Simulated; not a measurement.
# Formation energy of Ag_Al in AlP

Ag on an Al site (Ag_Al) in AlP (F4̄3m), in a supercell of 54 atoms. The energies are r²SCAN results of an electronic-structure code. Formation energies are given with chemical potentials of the pure elements. For Al that is the Al-rich limit. Other conditions shift all charge states alike, by an amount that depends on the compounds of Ag too. The solid line is the lowest formation energy, dotted lines continue each charge state, and the slope is the charge.

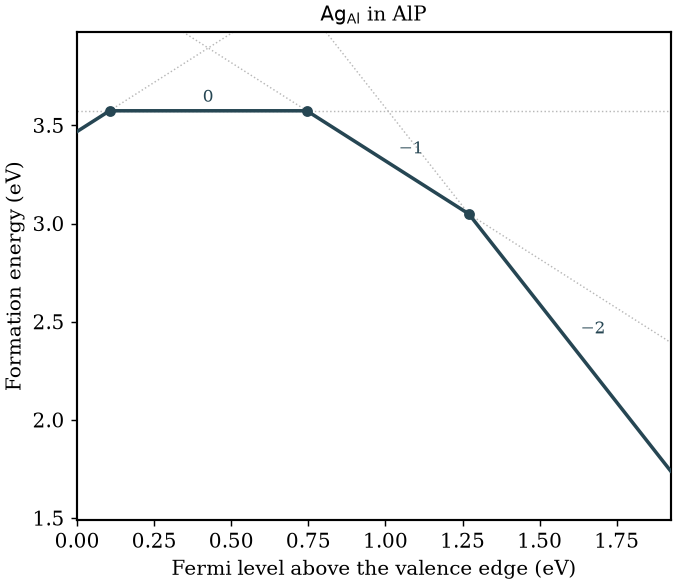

**Which charge state is the lowest with the Fermi level 0.4 eV above the valence edge, and what does the defect cost there?** 0, at 3.57 eV.

**Where is the level ε(0/−1)?** 0.74 eV above the valence edge, which is 1.18 eV below the conduction edge.

**Does it act as a donor or an acceptor when the Fermi level is in the middle of the gap?** As an acceptor: it is negatively charged.

Levels within about 0.2 eV of a band edge can't be told from shallow ones in a cell of 54 atoms. Charge states from +1 to −2 were run. The corrections for finite cell size reach 0.44 eV. The gap is 1.92 eV in r²SCAN, as a rule still less than the measured one. Ag is taken from the pure element. If one of its compounds is more stable under these conditions, the defect costs more, by the same amount in every charge state.

Values given without a source come from calculations.

Wall times in the study that this comes from, which may hold more runs than are used here, all on 4 threads of Arm Neoverse V1, shared host:

| run | level | formula | atoms | charge | k-mesh | cutoff | runs | wall time |
| --- | --- | --- | --- | --- | --- | --- | --- | --- |
| relaxation of atoms | r2SCAN | Al26AgP27 | 54 | -2 | 2×2×2 | 500 eV | 1 | 4 min |
| relaxation of atoms | r2SCAN, spin-polarised | Al26AgP27 | 54 | -1 | 2×2×2 | 500 eV | 1 | 16 min |
| relaxation of atoms | r2SCAN | Al26AgP27 | 54 | 0 | 2×2×2 | 500 eV | 1 | 7.1 min |
| relaxation of atoms | r2SCAN, spin-polarised | Al26AgP27 | 54 | 0 | 2×2×2 | 500 eV | 1 | 9.1 min |
| relaxation of atoms | r2SCAN, spin-polarised | Al26AgP27 | 54 | +1 | 2×2×2 | 500 eV | 2 | 9.1 to 13 min each |
| relaxation of atoms | r2SCAN | AlP | 2 | 0 | 6×6×6 | 500 eV | 1 | 1.7 s |
| SCF, from a saved state | r2SCAN | Al26AgP27 | 54 | -2 | 2×2×2 | 500 eV | 1 | 47 s |
| SCF and fields at the nuclei, from a saved state | r2SCAN, spin-polarised | Al26AgP27 | 54 | -1 | 2×2×2 | 500 eV | 1 | 98 s |
| SCF, from a saved state | r2SCAN | Al26AgP27 | 54 | 0 | 2×2×2 | 500 eV | 3 | 53 s to 2.2 min each |
| SCF and fields at the nuclei, from a saved state | r2SCAN, spin-polarised | Al26AgP27 | 54 | 0 | 2×2×2 | 500 eV | 1 | 1.8 min |
| SCF and fields at the nuclei, from a saved state | r2SCAN, spin-polarised | Al26AgP27 | 54 | +1 | 2×2×2 | 500 eV | 2 | 99 to 100 s each |
| SCF and bands | r2SCAN | AlP | 2 | 0 | 6×6×6 | 500 eV | 1 | 2.7 s |
| place-levels (post-processing) | r2SCAN | Al26AgP27 | 54 | 0 | – | – | 1 | 0.48 s |

Each time is that of one step. Some steps read the files of earlier runs, which need not all be listed here.
